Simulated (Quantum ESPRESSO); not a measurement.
# Bands by layer and vacuum level of monolayer T-ZrS2, strain +2 %, part 2 of 3

Wanted: the bands by layer, the work function or ionisation potential, and valence spectra of monolayer T-ZrS2, strain +2 %.

Quantum ESPRESSO 7.5; DFT, PBEsol, plane waves, ultrasoft GBRV pseudopotentials, scalar-relativistic.

So far, gap on the k-mesh (eV): step 2 (relaxation) 1.27.

## (3) Self-consistent run

The self-consistent run comes first.

Contents of scf.in:

```
&control
  calculation = 'scf'
  prefix = 'pes'
  outdir = './tmp'
  pseudo_dir = './pp'
  tprnfor = .true.
/
&system
  ibrav = 0
  nat = 3
  ntyp = 2
  ecutwfc = 40.0
  ecutrho = 200.0
  occupations = 'smearing'
  nbnd = 20
  smearing = 'fd'
  degauss = 0.00147
/
&electrons
  conv_thr = 1.8e-08
  mixing_beta = 0.3
  electron_maxstep = 120
  mixing_mode = 'local-TF'
/
ATOMIC_SPECIES
S 32.0600 s_pbesol_v1.4.uspp.F.UPF
Zr 91.2240 zr_pbesol_v1.uspp.F.UPF
CELL_PARAMETERS angstrom
 3.702598950 0.000000000 0.000000000
 -1.851299480 3.206543260 0.000000000
 0.000000000 0.000000000 17.915639650
ATOMIC_POSITIONS crystal
S 0.333333330 0.666666670 0.578636250
Zr 0.000000000 0.000000000 0.500000000
S 0.666666670 0.333333330 0.421363750
K_POINTS automatic
12 12 1 0 0 0
```

Run with:

```bash
> OMP_NUM_THREADS=1 mpirun -n 4 pw.x -nk 4 -in scf.in > scf.out
```

The program printed:

```text
[banner, memory and clock lines left out]
Program PWSCF v.7.5 starts

          URL

     Message from routine setup:
     using ibrav=0 with symmetry is DISCOURAGED, use correct ibrav instead

     G-vector sticks info

     bravais-lattice index     =            0
     lattice parameter (alat)  =       6.9969  a.u.
     unit-cell volume          =    1435.3992 (a.u.)^3
     number of atoms/cell      =            3
     number of atomic types    =            2
     number of electrons       =        24.00
     number of Kohn-Sham states=           20
     kinetic-energy cutoff     =      40.0000  Ry
     charge density cutoff     =     200.0000  Ry
     scf convergence threshold =      1.8E-08
     mixing beta               =       0.3000
     number of iterations used =            8  local-TF  mixing
     Exchange-correlation= SLA  PW   PSX  PSC
                           (   1   4  10   8   0   0   0)

     celldm(1)=   6.996898  celldm(2)=   0.000000  celldm(3)=   0.000000
     celldm(4)=   0.000000  celldm(5)=   0.000000  celldm(6)=   0.000000

     crystal axes: (cart. coord. in units of alat)
               a(1) = (   1.000000   0.000000   0.000000 )
               a(2) = (  -0.500000   0.866025   0.000000 )
               a(3) = (   0.000000   0.000000   4.838666 )

     reciprocal axes: (cart. coord. in units 2 pi/alat)
               b(1) = (  1.000000  0.577351 -0.000000 )
               b(2) = (  0.000000  1.154701  0.000000 )
               b(3) = (  0.000000 -0.000000  0.206669 )

     PseudoPot. # 1 for S  read from file:
     ./pp/s_pbesol_v1.4.uspp.F.UPF
     Pseudo is Ultrasoft + core correction, Zval =  6.0
     Generated by new atomic code, or converted to UPF format
     Using radial grid of  907 points,  6 beta functions with:
                l(1) =   0
                l(2) =   0
                l(3) =   1
                l(4) =   1
                l(5) =   2
                l(6) =   2
     Q(r) pseudized with  8 coefficients,  rinner =    1.300   1.300   1.300
                                                       1.300   1.300

     PseudoPot. # 2 for Zr read from file:
     ./pp/zr_pbesol_v1.uspp.F.UPF
     Pseudo is Ultrasoft + core correction, Zval = 12.0
     Generated by new atomic code, or converted to UPF format
     Using radial grid of  887 points,  6 beta functions with:
                l(1) =   0
                l(2) =   0
                l(3) =   1
                l(4) =   1
                l(5) =   2
                l(6) =   2
     Q(r) pseudized with  6 coefficients,  rinner =    1.200   1.200   1.200
                                                       1.200   1.200

     atomic species   valence    mass     pseudopotential
     S                 6.00    32.06000     S ( 1.00)
     Zr               12.00    91.22400     Zr( 1.00)

     12 Sym. Ops., with inversion, found

   Cartesian axes

     site n.     atom                  positions (alat units)
         1        S      tau(   1) = (  -0.0000000   0.5773500   2.7998275  )
         2        Zr     tau(   2) = (   0.0000000   0.0000000   2.4193330  )
         3        S      tau(   3) = (   0.5000000   0.2886750   2.0388385  )

     number of k points=    19  Fermi-Dirac smearing, width (Ry)=  0.0015
                       cart. coord. in units 2pi/alat
        k(    1) = (   0.0000000   0.0000000   0.0000000), wk =   0.0138889
        k(    2) = (   0.0000000   0.0962251   0.0000000), wk =   0.0833333
        k(    3) = (   0.0000000   0.1924502   0.0000000), wk =   0.0833333
        k(    4) = (   0.0000000   0.2886753   0.0000000), wk =   0.0833333
        k(    5) = (   0.0000000   0.3849004   0.0000000), wk =   0.0833333
        k(    6) = (   0.0000000   0.4811254   0.0000000), wk =   0.0833333
        k(    7) = (   0.0000000  -0.5773505   0.0000000), wk =   0.0416667
        k(    8) = (   0.0833333   0.1443376   0.0000000), wk =   0.0833333
        k(    9) = (   0.0833333   0.2405627   0.0000000), wk =   0.1666667
        k(   10) = (   0.0833333   0.3367878   0.0000000), wk =   0.1666667
        k(   11) = (   0.0833333   0.4330129   0.0000000), wk =   0.1666667
        k(   12) = (   0.0833333   0.5292380   0.0000000), wk =   0.1666667
        k(   13) = (   0.1666667   0.2886753   0.0000000), wk =   0.0833333
        k(   14) = (   0.1666667   0.3849004   0.0000000), wk =   0.1666667
        k(   15) = (   0.1666667   0.4811254   0.0000000), wk =   0.1666667
        k(   16) = (   0.1666667   0.5773505   0.0000000), wk =   0.0833333
        k(   17) = (   0.2500000   0.4330129   0.0000000), wk =   0.0833333
        k(   18) = (   0.2500000   0.5292380   0.0000000), wk =   0.1666667
        k(   19) = (   0.3333333   0.5773505   0.0000000), wk =   0.0277778

     Dense  grid:    68553 G-vectors     FFT dimensions: (  32,  32, 160)

     Smooth grid:    49043 G-vectors     FFT dimensions: (  30,  30, 144)

     Initial potential from superposition of free atoms

     starting charge      23.9980, renormalised to      24.0000

     negative rho (up, down):  6.121E-02 0.000E+00
     Starting wfcs are   21 randomized atomic wfcs

     per-process dynamical memory:    57.2 Mb

     Self-consistent Calculation

     iteration #  1     ecut=    40.00 Ry     beta= 0.30
     Davidson diagonalization with overlap
     ethr =  1.00E-02,  avg # of iterations =  5.3

     Threshold (ethr) on eigenvalues was too large:
     Diagonalizing with lowered threshold

     Davidson diagonalization with overlap
     ethr =  7.73E-04,  avg # of iterations =  1.6

     negative rho (up, down):  6.097E-02 0.000E+00

     total energy              =    -147.52432088 Ry
     estimated scf accuracy    <       0.19023651 Ry

     iteration #  2     ecut=    40.00 Ry     beta= 0.30
     Davidson diagonalization with overlap
     ethr =  7.93E-04,  avg # of iterations =  1.4

     negative rho (up, down):  6.154E-02 0.000E+00

     total energy              =    -147.47984368 Ry
     estimated scf accuracy    <       0.10573019 Ry

     iteration #  3     ecut=    40.00 Ry     beta= 0.30
     Davidson diagonalization with overlap
     ethr =  4.41E-04,  avg # of iterations =  5.4

     negative rho (up, down):  6.267E-02 0.000E+00

     total energy              =    -147.49629830 Ry
     estimated scf accuracy    <       0.01105130 Ry

     iteration #  4     ecut=    40.00 Ry     beta= 0.30
     Davidson diagonalization with overlap
     ethr =  4.60E-05,  avg # of iterations =  7.6

     negative rho (up, down):  6.389E-02 0.000E+00

     total energy              =    -147.49499480 Ry
[...]
Davidson diagonalization with overlap
     ethr =  5.04E-06,  avg # of iterations =  6.5

     negative rho (up, down):  6.338E-02 0.000E+00

     total energy              =    -147.49556722 Ry
     estimated scf accuracy    <       0.00088055 Ry

     iteration #  7     ecut=    40.00 Ry     beta= 0.30
     Davidson diagonalization with overlap
     ethr =  3.67E-06,  avg # of iterations =  7.6

     negative rho (up, down):  6.343E-02 0.000E+00

     total energy              =    -147.49578248 Ry
     estimated scf accuracy    <       0.00047669 Ry

     iteration #  8     ecut=    40.00 Ry     beta= 0.30
     Davidson diagonalization with overlap
     ethr =  1.99E-06,  avg # of iterations =  3.8

     negative rho (up, down):  6.539E-02 0.000E+00

     total energy              =    -147.49549073 Ry
     estimated scf accuracy    <       0.00099637 Ry

     iteration #  9     ecut=    40.00 Ry     beta= 0.30
     Davidson diagonalization with overlap
     ethr =  1.99E-06,  avg # of iterations =  6.9

     negative rho (up, down):  6.411E-02 0.000E+00

     total energy              =    -147.49568910 Ry
     estimated scf accuracy    <       0.00007852 Ry

     iteration # 10     ecut=    40.00 Ry     beta= 0.30
     Davidson diagonalization with overlap
     ethr =  3.27E-07,  avg # of iterations =  7.0

     negative rho (up, down):  6.391E-02 0.000E+00

     total energy              =    -147.49568119 Ry
     estimated scf accuracy    <       0.00010907 Ry

     iteration # 11     ecut=    40.00 Ry     beta= 0.30
     Davidson diagonalization with overlap
     ethr =  3.27E-07,  avg # of iterations =  6.3

     negative rho (up, down):  6.353E-02 0.000E+00

     total energy              =    -147.49569397 Ry
     estimated scf accuracy    <       0.00000190 Ry

     iteration # 12     ecut=    40.00 Ry     beta= 0.30
     Davidson diagonalization with overlap
     ethr =  7.92E-09,  avg # of iterations =  5.7

     negative rho (up, down):  6.357E-02 0.000E+00

     total energy              =    -147.49569617 Ry
     estimated scf accuracy    <       0.00000065 Ry

     iteration # 13     ecut=    40.00 Ry     beta= 0.30
     Davidson diagonalization with overlap
     ethr =  2.72E-09,  avg # of iterations =  3.4

     negative rho (up, down):  6.358E-02 0.000E+00

     total energy              =    -147.49569637 Ry
     estimated scf accuracy    <       0.00000014 Ry

     iteration # 14     ecut=    40.00 Ry     beta= 0.30
     Davidson diagonalization with overlap
     ethr =  5.95E-10,  avg # of iterations =  1.8

     negative rho (up, down):  6.359E-02 0.000E+00

     total energy              =    -147.49569638 Ry
     estimated scf accuracy    <       0.00000003 Ry

     iteration # 15     ecut=    40.00 Ry     beta= 0.30
     Davidson diagonalization with overlap
     ethr =  1.08E-10,  avg # of iterations =  2.9

     negative rho (up, down):  6.358E-02 0.000E+00

     End of self-consistent calculation

          k = 0.0000 0.0000 0.0000 (  6051 PWs)   bands (ev):

   -50.9500 -29.0488 -28.8991 -28.8991 -14.5756 -13.3339  -5.8617  -4.9501
    -4.9501  -2.9313  -2.2234  -2.2234  -0.5748  -0.5748   0.5265   3.1939
     3.1939   3.3555   3.8173   4.0951

          k = 0.0000 0.0962 0.0000 (  6069 PWs)   bands (ev):

   -50.9489 -29.0452 -28.9162 -28.9027 -14.5045 -13.3489  -5.7773  -5.0739
    -4.9038  -2.7848  -2.6755  -2.4296  -0.4886  -0.3221   0.6246   2.7661
     3.1326   3.5534   4.0852   4.4441

          k = 0.0000 0.1925 0.0000 (  6094 PWs)   bands (ev):

   -50.9457 -29.0354 -28.9626 -28.9127 -14.3067 -13.3881  -5.5559  -5.2842
    -4.7865  -3.5939  -2.8013  -2.5224  -0.5083   0.1681   0.8582   2.3409
     3.0374   4.0202   4.4808   4.8415

          k = 0.0000 0.2887 0.0000 (  6114 PWs)   bands (ev):

   -50.9414 -29.0292 -29.0178 -28.9262 -14.0332 -13.4298  -5.5444  -5.1816
    -4.6618  -4.4083  -3.0917  -2.5370  -0.6515   0.6056   1.0887   2.3951
     3.0566   4.5495   4.9224   5.3480

          k = 0.0000 0.3849 0.0000 (  6130 PWs)   bands (ev):

   -50.9371 -29.0876 -29.0073 -28.9397 -13.7971 -13.4112  -5.8402  -5.1491
    -4.6044  -4.4981  -3.2130  -2.8603  -0.7979   0.8864   1.2383   2.9790
     3.2244   4.5939   5.4162   5.7140

          k = 0.0000 0.4811 0.0000 (  6114 PWs)   bands (ev):

   -50.9339 -29.1320 -28.9974 -28.9495 -13.7237 -13.2780  -6.2648  -5.0358
    -4.6151  -4.3007  -3.2087  -3.1918  -0.9015   1.0358   1.3006   3.4208
     3.7712   4.3006   5.1937   6.2337

          k = 0.0000-0.5774 0.0000 (  6148 PWs)   bands (ev):

   -50.9327 -29.1482 -28.9938 -28.9531 -13.7198 -13.2008  -6.4419  -4.8938
    -4.6293  -4.3287  -3.2708  -3.1903  -0.9434   1.0853   1.3074   3.5048
     4.1572   4.2248   5.0262   6.3329

          k = 0.0833 0.1443 0.0000 (  6091 PWs)   bands (ev):

   -50.9467 -29.0384 -28.9471 -28.9104 -14.3697 -13.3763  -5.6175  -5.2358
    -4.8319  -3.2682  -2.8129  -2.5631  -0.2286  -0.2134   0.8121   2.4821
     2.9290   3.9091   4.3635   4.7489

          k = 0.0833 0.2406 0.0000 (  6114 PWs)   bands (ev):

[...]
2.7799   4.4084   4.8052   5.2680

          k = 0.0833 0.3368 0.0000 (  6135 PWs)   bands (ev):

[...]
3.0146   4.9195   5.2383   5.7561

          k = 0.0833 0.4330 0.0000 (  6147 PWs)   bands (ev):

[...]
3.5790   4.7880   5.5930   5.8639

          k = 0.0833 0.5292 0.0000 (  6140 PWs)   bands (ev):

[...]
4.0810   4.5567   5.2276   6.5500

          k = 0.1667 0.2887 0.0000 (  6139 PWs)   bands (ev):

[...]
2.8653   4.9230   5.2732   5.8252

          k = 0.1667 0.3849 0.0000 (  6147 PWs)   bands (ev):

[...]
3.4569   5.4232   5.6715   6.2336

          k = 0.1667 0.4811 0.0000 (  6148 PWs)   bands (ev):

[...]
3.8684   5.2786   5.8239   6.3015

          k = 0.1667 0.5774 0.0000 (  6165 PWs)   bands (ev):

   -50.9317 -29.1261 -28.9933 -28.9910 -13.6008 -13.2640  -6.1337  -5.2508
    -4.3734  -4.2669  -3.9285  -3.3480  -0.3296   1.0566   1.0735   2.9417
     3.9160   5.1965   5.7092   6.9096

          k = 0.2500 0.4330 0.0000 (  6155 PWs)   bands (ev):

   -50.9327 -29.0997 -29.0053 -28.9918 -13.4842 -13.4546  -5.7226  -5.4037
    -4.6400  -4.1590  -4.1347  -3.1830   0.0376   0.6412   1.1623   2.6097
     3.7761   5.8251   6.0117   6.4704

          k = 0.2500 0.5292 0.0000 (  6151 PWs)   bands (ev):

   -50.9312 -29.1014 -29.0285 -28.9893 -13.4884 -13.3445  -5.7805  -5.3863
    -4.8307  -4.0922  -3.9864  -3.4679  -0.0132   0.8781   1.0897   2.8210
     3.6188   5.9645   6.3450   6.6089

          k = 0.3333 0.5774 0.0000 (  6135 PWs)   bands (ev):

   -50.9306 -29.0700 -29.0700 -28.9878 -13.3979 -13.3979  -5.4296  -5.4296
    -5.3033  -3.9208  -3.9208  -3.6825   0.0442   0.9925   0.9925   3.1368
     3.1368   6.5417   6.8475   6.8477

     the Fermi energy is    -1.5383 ev

!    total energy              =    -147.49569639 Ry
     estimated scf accuracy    <          1.1E-09 Ry
     smearing contrib. (-TS)   =      -0.00000000 Ry
     internal energy E=F+TS    =    -147.49569639 Ry

     The total energy is F=E-TS. E is the sum of the following terms:
     one-electron contribution =    -610.64692414 Ry
     hartree contribution      =     305.51190935 Ry
     xc contribution           =     -34.35308630 Ry
     ewald contribution        =     191.99240471 Ry

     convergence has been achieved in  15 iterations

     negative rho (up, down):  6.358E-02 0.000E+00

     Forces acting on atoms (cartesian axes, Ry/au):

     atom    1 type  1   force =     0.00000000    0.00000000    0.00185096
     atom    2 type  2   force =     0.00000000   -0.00000000    0.00000000
     atom    3 type  1   force =     0.00000000    0.00000000   -0.00185096

     Total force =     0.002618     Total SCF correction =     0.000092

     XML data file, charge density, pseudopotentials, collected wavefunctions

                                        0.00s GPU  (     503 calls)
```

Run time: 27 s. Hardware: 4 MPI ranks of Intel Xeon Platinum 8488C (Sapphire Rapids), shared host.

Numbers from this step:

```yaml
free_energy: -2006.7812 eV
fermi_energy: -1.538 eV
gap_on_the_k_mesh: 1.280 eV
```

## (4) Planar potential and vacuum level

pp.x writes the bare plus Hartree potential and average.x takes its planar mean, whose flat part in the vacuum is the vacuum level.

Contents of pp.in:

```
&inputpp
  prefix = 'pes'
  outdir = './tmp'
  filplot = 'v.dat'
  plot_num = 11
/
```

Contents of average.in:

```
1
v.dat
1.0
400
3
3.779
```

Run with:

```bash
> OMP_NUM_THREADS=1 pp.x -in pp.in > pp.out
> OMP_NUM_THREADS=1 average.x < average.in > average.out
```

The program printed:

```text
[banner, memory and clock lines left out]
Program POST-PROC v.7.5 starts

          URL

     ./tmp/pes.save/

     IMPORTANT: XC functional enforced from input :
     Exchange-correlation= PBESOL
                           (   1   4  10   8   0   0   0)
     Any further DFT definition will be discarded
     Please, verify this is what you really want

     G-vector sticks info

     negative rho (up, down):  6.358E-02 0.000E+00

     Calling punch_plot, plot_num =  11
     Writing data to file  v.dat
     Message from routine chdens:
     namelist plot not found or invalid, exiting
```

It took 3.4 s on 1 MPI rank.

This step gave:

```
ionisation potential, upper face                                    : 6.509 eV
upper vacuum level less the lowest empty level (Kohn–Sham affinity) : 5.229 eV
ionisation potential, lower face                                    : 6.509 eV
```

From the valence-band maximum. The planar mean, electrostatic potential by z:

```tsv
z (Å)	planar mean, electrostatic potential (eV)
0	6.51
1	6.51
2	6.51
3	6.51
4	6.51
5	6.50
6	6.23
7	-0.175
8	-6.51
9	-19.2
10	-7.23
11	1.30
12	6.29
13	6.50
14	6.51
15	6.51
16	6.51
17	6.51
```

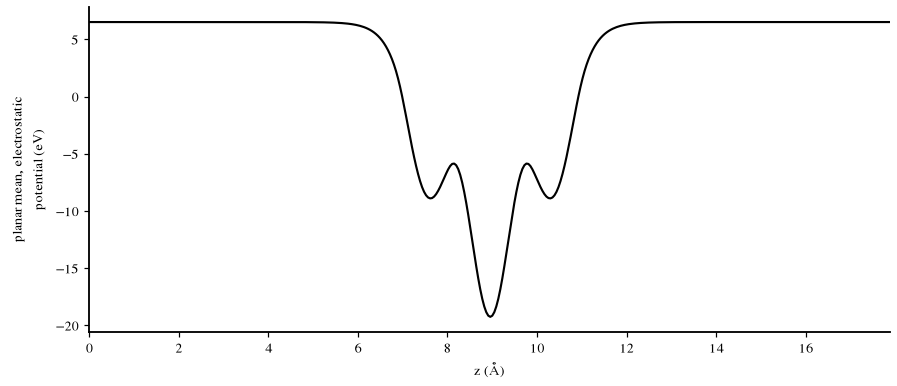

Planar mean, electrostatic potential, plotted against z.

(Continued in part 3 of 3.)

[Logs are printed without paths, hosts, clocks, repeated set-up lines and the standing remarks that a program may print on its own settings, such as how far it seeks lower states.]

[Hosts, paths, dates, database ids (printed as entryN), source tags and the programs' standing remarks are cut or masked in the printed files.]

[Maps of the electrostatic potential energy from the unnamed code leave out the sawtooth potential of an applied field or a dipole correction, so their vacuum need not be flat; work functions include it.]
